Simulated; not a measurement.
NdAlO$_{3}$

The calculation's input:

```
crystal:
  lattice:
    - [3.7353086704, 0.0, 0.0]
    - [0.0, 3.7353086704, 0.0]
    - [0.0, 0.0, 3.7353086704]
  atoms:
    - { symbol: Nd, position: [0.5, 0.5, 0.5], spin: 3.0 }
    - { symbol: Al, position: [0.0, 0.0, 0.0] }
    - { symbol: O, position: [0.0, 0.5, 0.0] }
    - { symbol: O, position: [0.0, 0.0, 0.5] }
    - { symbol: O, position: [0.5, 0.0, 0.0] }
hamiltonian:
  xc: pbe
  pseudopotentials: { kind: paw }
magnetization:
  spin_polarized: true
kpoints:
  mp_grid: { grid: [7, 7, 7] }
scf:
  occupations: { method: fermi_dirac, width: 0.05 }
output:
  forces: true
  stress: true
  eigenvalues: true
  write_density: true
  write_potential: true
  elf: true
  volumetric_format: npy
```

Launched as:

```sh
dft run input.yaml --threads 2 --pin off --max-ram 5120MiB --backend cpu --events-out ev --progress --plain --runs-dir out
```

Below, planes, directions and counts refer to the conventional cell (a = 3.74 Å, b = 3.74 Å, c = 3.74 Å, α = 90.00°, β = 90.00°, γ = 90.00°).

Space group Pm-3m; a structure from a database of computed crystals, not necessarily the ambient phase; computed pressure about 5 GPa in this cell; the SCF solution may not be the lowest one; no Hubbard U on the f states and no spin–orbit coupling; the program warned that a lower state may break the symmetry and an open shell was started evenly filled; spin-polarised.

Method: the program Kohn-Sham DFT of a periodic cell, PBE, built-in PAW.

In a PAW calculation such maps are meaningful between the atoms, not at the nuclei.

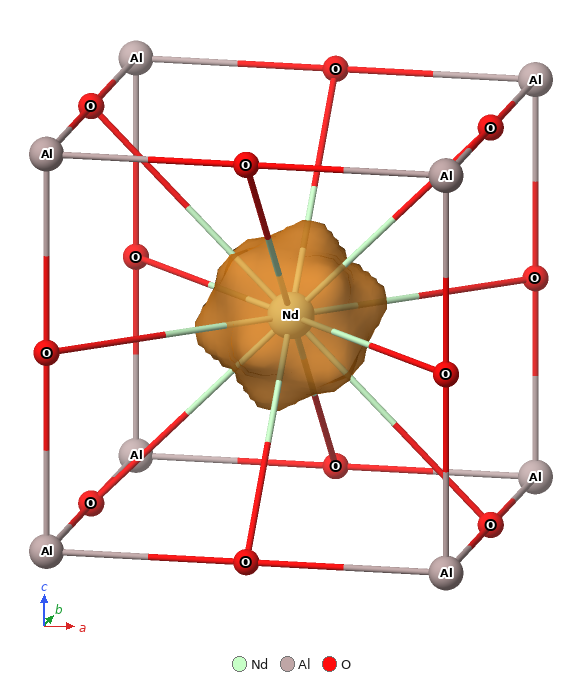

Figure 1. Isosurface of the spin density at +0.3 e/Å³ (orange), seen slightly off an axis. Sticks mark near contacts.

Q: Where is the spin, and how is it ordered?

A: The spin density sits on Nd: +3.0 μB in one cell of 5 atoms: parallel moments, as they must be, since the calculation's own cell holds one magnetic site. The cell of the calculation (5 atoms) carries 3.0 μB of net spin moment.

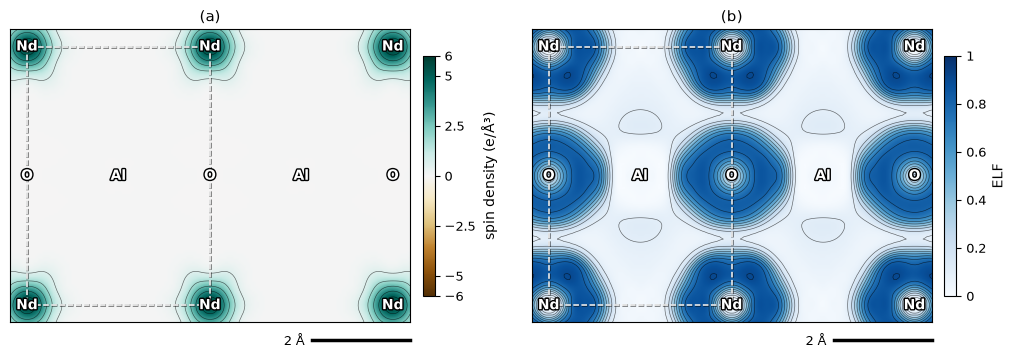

Figure 2. (a) spin density; (b) electron localisation function on the (011) plane of the conventional cell.

Q: Interpret the plot.

A:
- The plane passes through Nd, Al and O nuclei.
- Al–O (1.87 Å): the ELF peaks at about 0.85 in the valence shell of O, 0.6 Å from its nucleus, and is about 0.80 at the midpoint.
- Nd–O (2.64 Å): the ELF is about 0.10 at the midpoint (no localised pair shows between them).
- The features right at Nd lie inside the PAW spheres, where the map follows smoothed inner orbitals and isn't to be read closely.

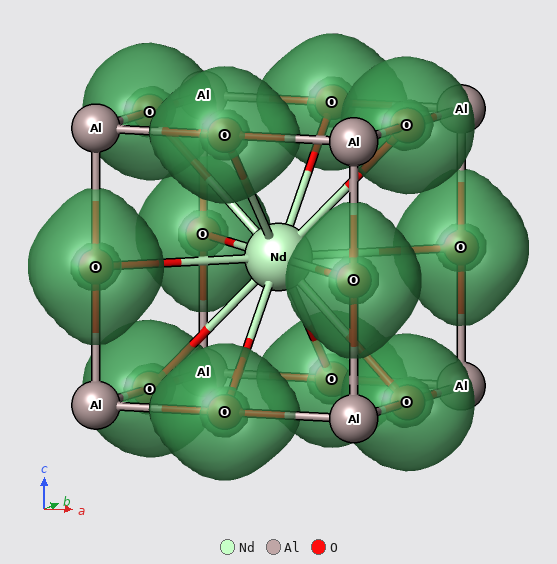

Figure 3. Isosurface of the ELF at 0.65 (green), seen slightly off an axis. Only the valence region is drawn (cores and ρ < 0.01 e/Å³ removed). Sticks mark near contacts.

Q: What do the ELF domains correspond to?

A: At this value the surface marks out three regions on O in which the atom's valence shell and bonds are merged, counted in one cell of 5 atoms. Any copies at cell faces, edges or corners count once.

Run time: the PBE single point behind this (5 atoms in its input) needed 6.5 s of wall time on 2 threads of AMD EPYC 9B45 (Zen 5), with a peak memory of 0.45 GiB. The host was shared, and the program was a development build.
